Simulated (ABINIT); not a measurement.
# A GW chain in ABINIT: GeSe (Pnma), part 3 of 3

How does a plane-wave GW calculation on GeSe (Pnma) run from the first input to the gap?

ABINIT 10.8.3; PBE and many-body steps on it, plane waves. Known limits of the many-body steps: not at the basis limit; no spin-orbit coupling; coarse k mesh.

So far. Step 3 (Bands along the symmetry lines): The gap is 0.641 eV, −0.097 eV from the run before at this level. Step 4 (Empty states on the mesh, 1×4×4 mesh, 225 bands): On this mesh the gap is 0.738 eV.

The database entry behind the starting cell differs from later determinations by our own check (about 0.3 % short), so it need not match the best structure at ambient conditions.

## (5) Screening, 1×4×4 mesh, 205 bands, screening to 103.4 eV

The RPA dielectric matrix is built and inverted for each q.

This step: RPA screening on PBE, plane waves, norm-conserving pseudopotentials.

Input file run.abi:

```
acell 3*1.0 Angstrom
rprim 
  10.790000000000 0.000000000000 0.000000000000
  0.000000000000 3.820000000000 0.000000000000
  0.000000000000 0.000000000000 4.380000000000
ntypat 2
znucl 32 34
natom 8
typat 1 1 1 1 2 2 2 2
xred 
  0.121000000000 0.750000000000 0.894000000000
  0.621000000000 0.750000000000 0.606000000000
  0.379000000000 0.250000000000 0.394000000000
  0.879000000000 0.250000000000 0.106000000000
  0.852000000000 0.750000000000 0.497000000000
  0.352000000000 0.750000000000 0.003000000000
  0.648000000000 0.250000000000 0.997000000000
  0.148000000000 0.250000000000 0.503000000000
pp_dirpath "pseudos"
pseudos "Ge.upf, Se.upf"
ecut 56
ngkpt 1 4 4
nshiftk 1
shiftk 0 0 0
kptopt 1
chksymbreak 0
istwfk *1
occopt 1
irdwfk 1
optdriver 3
nband 205
ecuteps 3.8
inclvkb 2
awtr 1
symchi 1
indata_prefix "in"
outdata_prefix "out"
tmpdata_prefix "tmp"
gwmem 10
```

The run is started by

```
> OMP_NUM_THREADS=1 mpirun -n 4 abinit run.abi > log
```

Numbers of over 12 decimals in the logs are rounded to 6 here.

The program printed:

```text
.Version 10.8.3 of ABINIT. v10.8.2 released Aug 2026.

 Symmetries : space group Pn m a (# 62); Bravais oP (primitive ortho.)
[... echo of the input left out ...]
== DATASET  1 ==================================================================
-   mpi_nproc: 4, omp_nthreads: 1 (-1 if OMP is not activated)

--- !DatasetInfo
iteration_state: {dtset: 1, }
dimensions: {natom: 8, nkpt: 9, mband: 205, nsppol: 1, nspinor: 1, nspden: 1, mpw: 24448, }
cutoff_energies: {ecut:  56.0, pawecutdg:  -1.0, }
electrons: {nelect:   1.84000000E+02, charge:   0.00000000E+00, occopt:   1.00000000E+00, tsmear:   1.00000000E-02, }

 SCREENING: Calculation of the susceptibility and dielectric matrices

 Based on a program developped by R.W. Godby, V. Olevano, G. Onida, and L. Reining.
 Incorporated in ABINIT by V. Olevano, G.-M. Rignanese, and M. Torrent.
.Using double precision arithmetic ; gwpc =  8

[... cell and pseudopotentials left out ...]
--------------------------------------------------------------------------------

 ==== K-mesh for the wavefunctions ====
 Number of points in the irreducible wedge :     9
[... list of points left out ...]
 Together with  8 symmetry operations and time-reversal symmetry
 yields    16 points in the full Brillouin Zone.

 ==== Q-mesh for the screening function ====
 Number of points in the irreducible wedge :     9
[... list of points left out ...]
 Together with  8 symmetry operations and time-reversal symmetry
 yields    16 points in the full Brillouin Zone.

 setmesh: FFT mesh size selected  =    90x   32x   36
          total number of points  =       103680

 vcoul_init : cutoff-mode = AUXILIARY_FUNCTION
 q-points for optical limit:   1
     1)      0.000010    0.000020    0.000030

- screening: taking advantage of time-reversal symmetry
- Maximum band index for partially occupied states nbvw = 92
- Remaining bands to be divided among processors   nbcw = 113
- Number of bands treated by each node ~28

 Number of electrons calculated from density =  184.0000; Expected =  184.0000
 average of density, n =  0.151030
 r_s =    1.1649
 omega_plasma =   37.4875 [eV]

 calculating chi0 at frequencies [eV] :
  1    0.000000E+00    0.000000E+00
  2    0.000000E+00    3.748752E+01

--------------------------------------------------------------------------------
  q-point number  1        q = ( 0.000000, 0.000000, 0.000000) [r.l.u.]
--------------------------------------------------------------------------------
[... chi0 elements left out ...]
 For q-point:  0.000010 0.000020 0.000030
  dielectric constant =  14.0632
  dielectric constant without local fields =  16.2162

  Average fulfillment of the sum rule on Im[epsilon] for q-point    1 :     22.84  [%]
[... wings left out ...]
  q-point number  2        q = ( 0.000000, 0.250000, 0.000000) [r.l.u.]
--------------------------------------------------------------------------------
[... chi0 elements left out ...]
  Average fulfillment of the sum rule on Im[epsilon] for q-point    2 :     23.87  [%]

 [... 7 further q-points ...]
```

Wall time 11 min (4 MPI ranks of AMD EPYC 9R45, shared host); peak memory 2.9 GiB; 46 min of CPU time.

Numbers from this step:

| Property | Result |
| --- | --- |
| ε∞ with local fields, on this mesh, along the program's q direction | 14.06 |
| the same without local fields | 16.22 |
| plasma frequency | 37.49 eV |
| plane waves in the screening matrix | 429 |

Local fields lower ε∞ by 13 %. On a Γ-centred mesh this coarse the value itself is usually too large, while a short band sum pulls it down.

## (6) Self-energy, 1×4×4 mesh, 205 bands, screening to 103.4 eV

The self-energy is evaluated for the states that the input lists, and the levels follow from it, in one-shot runs by the linearised quasiparticle equation.

This step: G0W0 on PBE, plane waves, norm-conserving pseudopotentials.

run.abi, as its differences from that of step 5:

```diff
@@ -29,8 +29,15 @@
 irdwfk 1
-optdriver 3
+optdriver 4
 nband 205
+gwcalctyp 0
+ecutsigx 56
+symsigma 1
+nkptgw 1
+kptgw 
+  0.0000000000 0.0000000000 0.0000000000
+bdgw 
+  91 94
 ecuteps 3.8
-inclvkb 2
-awtr 1
-symchi 1
+irdscr 1
+ppmodel 1
 indata_prefix "in"
```

The program printed:

```text
.Version 10.8.3 of ABINIT. v10.8.2 released Aug 2026.

 Symmetries : space group Pn m a (# 62); Bravais oP (primitive ortho.)
[... echo of the input left out ...]
== DATASET  1 ==================================================================
-   mpi_nproc: 4, omp_nthreads: 1 (-1 if OMP is not activated)

--- !DatasetInfo
iteration_state: {dtset: 1, }
dimensions: {natom: 8, nkpt: 9, mband: 205, nsppol: 1, nspinor: 1, nspden: 1, mpw: 24448, }
cutoff_energies: {ecut:  56.0, pawecutdg:  -1.0, }
electrons: {nelect:   1.84000000E+02, charge:   0.00000000E+00, occopt:   1.00000000E+00, tsmear:   1.00000000E-02, }

 SIGMA: Calculation of the GW corrections

 Based on a program developped by R.W. Godby, V. Olevano, G. Onida, and L. Reining.
 Incorporated in ABINIT by V. Olevano, G.-M. Rignanese, and M. Torrent.
.Using double precision arithmetic ; gwpc =  8

[... cell and pseudopotentials left out ...]
--------------------------------------------------------------------------------

 ==== K-mesh for the wavefunctions ====
 Number of points in the irreducible wedge :     9
[... list of points left out ...]
 Together with  8 symmetry operations and time-reversal symmetry
 yields    16 points in the full Brillouin Zone.

 ==== Q-mesh for screening function ====
 Number of points in the irreducible wedge :     9
[... list of points left out ...]
 Together with  8 symmetry operations and time-reversal symmetry
 yields    16 points in the full Brillouin Zone.

 vcoul_init : cutoff-mode = AUXILIARY_FUNCTION
 q-points for optical limit:   1
     1)      0.000010    0.000020    0.000030
 setmesh: FFT mesh size selected  =   144x   50x   60
          total number of points  =       432000

 Number of electrons calculated from density =  184.0000; Expected =  184.0000
 average of density, n =  0.151030
 r_s =    1.1649
 omega_plasma =   37.4875 [eV]

 === KS Band Gaps ===
  >>>> For spin  1
   Minimum direct gap =   0.7378 [eV], located at k-point      :   0.0000  0.0000  0.0000
   Fundamental gap    =   0.7378 [eV], Top of valence bands at :   0.0000  0.0000  0.0000
                                       Bottom of conduction at :   0.0000  0.0000  0.0000
 SIGMA fundamental parameters:
 PLASMON POLE MODEL  1
 number of plane-waves for SigmaX                24355
 number of plane-waves for SigmaC and W            429
 number of plane-waves for wavefunctions         24355
 number of bands                                   205
 number of independent spin polarizations            1
 number of spinorial components                      1
 number of k-points in IBZ                           9
 number of q-points in IBZ                           9
 number of symmetry operations                       8
 number of k-points in BZ                           16
 number of q-points in BZ                           16
 number of frequencies for dSigma/dE                 9
 frequency step for dSigma/dE [eV]                0.25
 number of omega for Sigma on real axis              0
 max omega for Sigma on real axis  [eV]           0.00
 zcut for avoiding poles [eV]                     0.10

 EPSILON^-1 parameters (SCR file):
 dimension of the eps^-1 matrix on file            429
 dimension of the eps^-1 matrix used               429
 number of plane-waves for wavefunctions         24355
 number of bands                                   205
 number of q-points in IBZ                           9
 number of frequencies                               2
 number of real frequencies                          1
 number of imag frequencies                          1

 matrix elements of self-energy operator (all in [eV])

 Perturbative Calculation

--- !SelfEnergy_ee
iteration_state: {dtset: 1, }
kpoint     : [   0.000,    0.000,    0.000, ]
spin       : 1
KS_gap     :    0.738
QP_gap     :    1.057
Delta_QP_KS:    0.319
data: !SigmaeeData |
     Band     E0 <VxcDFT>   SigX SigC(E0)      Z dSigC/dE  Sig(E)    E-E0       E
       91   5.337 -13.588 -15.521   1.941   0.787  -0.271 -13.582   0.006   5.343
       92   6.069 -14.202 -15.764   1.709   0.789  -0.268 -14.086   0.116   6.185
       93   6.807 -11.481  -7.562  -3.373   0.796  -0.256 -11.046   0.435   7.242
       94   8.824 -11.341  -7.325  -3.460   0.800  -0.250 -10.896   0.445   9.270

== END DATASET(S) ==============================================================
================================================================================

 -outvars: echo values of variables after computation  --------
           etotal      0.0000000000E+00
            nband         205
             nkpt           9
          spgroup          62
 [... the other variables as echoed above ...]

 Calculation completed.
```

Elapsed: 20 s, on 4 MPI ranks; peak memory 1.9 GiB.

Numbers from this step:

```
G0W0 gap on the points computed              : 1.057 eV
starting gap on the mesh                     : 0.7380 eV
k of the valence top                         : 0, 0, 0
k of the conduction bottom                   : 0, 0, 0
Z at the valence top                         : 0.789
Z at the conduction bottom                   : 0.796
least direct G0W0 gap on the computed points : 1.057 eV
```

The gap on the mesh goes from 0.74 eV to 1.06 eV, a correction of +0.32 eV.

Limits: finite bands, cutoff and mesh; no spin-orbit coupling; coarse k mesh. v1 is the top filled band, c1 the lowest empty one. The levels before and after the correction (eV, zero at the valence-band top of each column):

```csv
,conduction bottom,valence top
Kohn-Sham,0.74,0.00
G0W0,1.06,0.00
```

```csv
,level,energy (eV)
Kohn-Sham,Γ v2,-0.732
Kohn-Sham,Γ v1,0.000
Kohn-Sham,Γ c1,0.738
Kohn-Sham,Γ c2,2.756
G0W0,Γ v2,-0.842
G0W0,Γ v1,0.000
G0W0,Γ c1,1.057
G0W0,Γ c2,3.085
```

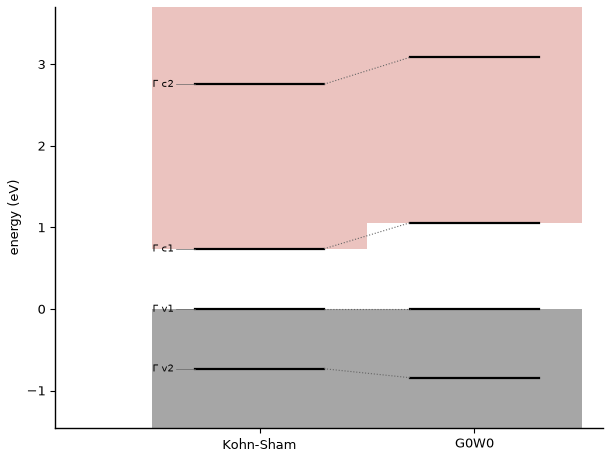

Levels before and after the correction. Shaded: valence and conduction bands.

## (7) Where the time went

Times are wall times on 4 MPI ranks of AMD EPYC 9R45, shared host, good to a factor of about two.

```csv
step,time,share,memory (GiB)
ground state,10 min,24 %,1.3
bands along the symmetry lines,11 min,25 %,2.0
empty states on the mesh,9.5 min,22 %,1.3
screening,11 min,27 %,2.9
self-energy,20 s,1 %,1.9
```

## (8) Outcome

```json
{"PBE gap": "0.64 eV, indirect", "G0W0 gap on the mesh": "1.06 eV", "G0W0 gap over the zone (rigid shift)": "0.96 eV", "GW settings": "1×4×4 mesh, 205 bands, screening to 103.4 eV, Godby-Needs plasmon pole", "known limits": "not at the basis limit; no spin-orbit coupling; coarse k mesh"}
```

What this shows: G0W0 moves the gap on the mesh from 0.74 eV to 1.06 eV (+0.32 eV), with Z of 0.79 and 0.80 at the edges. The mesh misses the band edges by 0.10 eV in all; a rigid shift gives 0.96 eV for the zone. Local fields lower the RPA ε∞ on this mesh from 16.22 to 14.06; a Γ-centred mesh this coarse tends to raise both, most where the direct gap is narrow, while a short band sum lowers them. Only 1 of the mesh's irreducible points was corrected, so a valley elsewhere could overtake. Bands and cutoff are finite, so the gap is not at the basis limit. The miss can reach some tenths of an eV and take either sign; the mesh is an error of its own. In the G0W0 run levels were corrected at 1 k point alone, so a gap called «on the mesh» is the least over those, and an edge elsewhere would be missed. A denser mesh or path gives a starting gap of 0.64 eV: the GW mesh misses a band edge, so its gaps are not the fundamental one. The 1×4×4 mesh is coarse for this cell, which bears on the long-range parts of exchange and screening. The many-body steps are scalar-relativistic: spin-orbit coupling is not in them.

[Paths, hosts, dates, memory and timing lines, banners, echoed tables and standing remarks are left out of the program output.]

[Logs are printed without paths, hosts, clocks, repeated set-up lines and the standing remarks that a program may print on its own settings, such as how far it seeks lower states.]

[Runs of the session that timed out or met a known fault of the program may be left out.]

[Hosts, paths, dates, database ids (printed as entryN), source tags and the programs' standing remarks are cut or masked in the printed files.]

[G0W0 gaps are taken among the corrected bands and points alone; a level outside them can change the order at an edge.]

[Where the unnamed code stands beside ABINIT at settings called matched, ABINIT's density can come from a denser mesh and the files from another edition; pairs whose starting gaps differed by over 0.03 eV were left out, so agreement reads better than it is.]
